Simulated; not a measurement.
# How the atoms of Cu₂O vibrate

Cuprite (Cu₂O, space group Pn3̄m, No. 224), a = 4.298 Å. The arrows show how the atoms move in three of the vibrations at the zone centre; half a period later all arrows turn round. Modes computed with PBE by linear response (a plane-wave cutoff of 420 eV and 8 × 8 × 8 k-points), at the computed lattice constants.

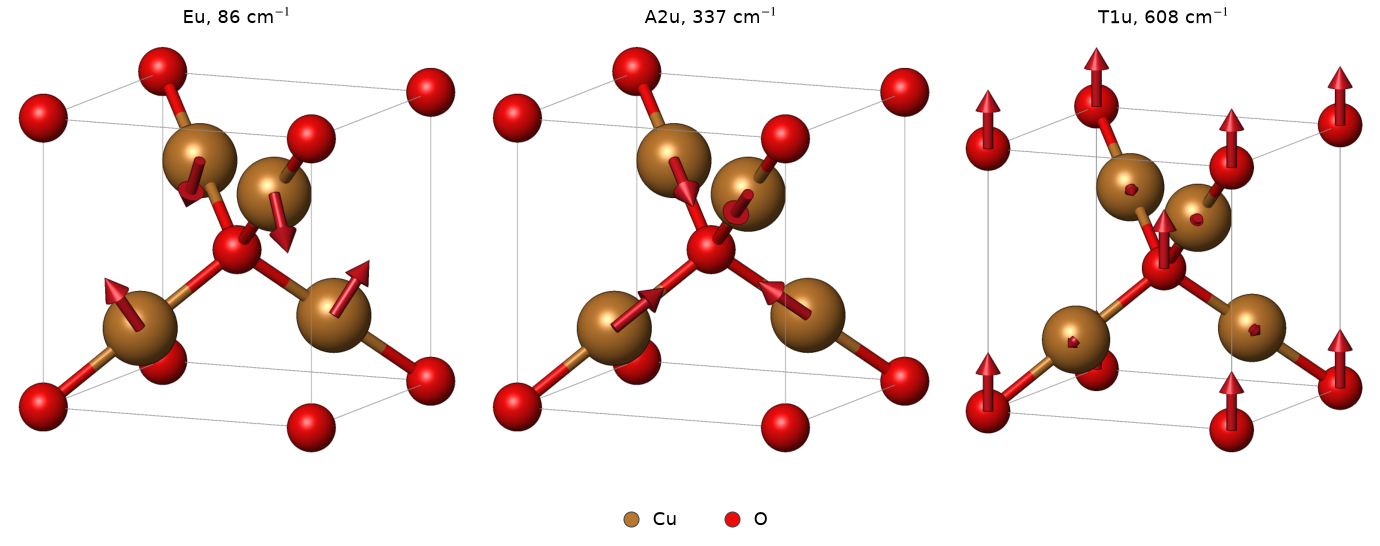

- The Eu mode at 86 cm⁻¹ is twofold, so the motion can also point elsewhere; in it only Cu atoms move. It absorbs no infrared light.
- The A2u mode at 337 cm⁻¹: the O atoms stay at rest and the Cu atoms move. It absorbs no infrared light.
- The T1u mode at 608 cm⁻¹ is threefold, so the motion can also point elsewhere; in it O has 78 % of the kinetic energy. It absorbs infrared light.
- For polar vibrations these are the transverse frequencies; the longitudinal partner, which the crystal's own electric field lifts, lies higher.

The run (DFPT phonons, PBE, Cu2O, 6 atoms, k-mesh 8×8×8, cutoff 420 eV) took 61 s on 8 threads of Arm Neoverse V2, shared host.
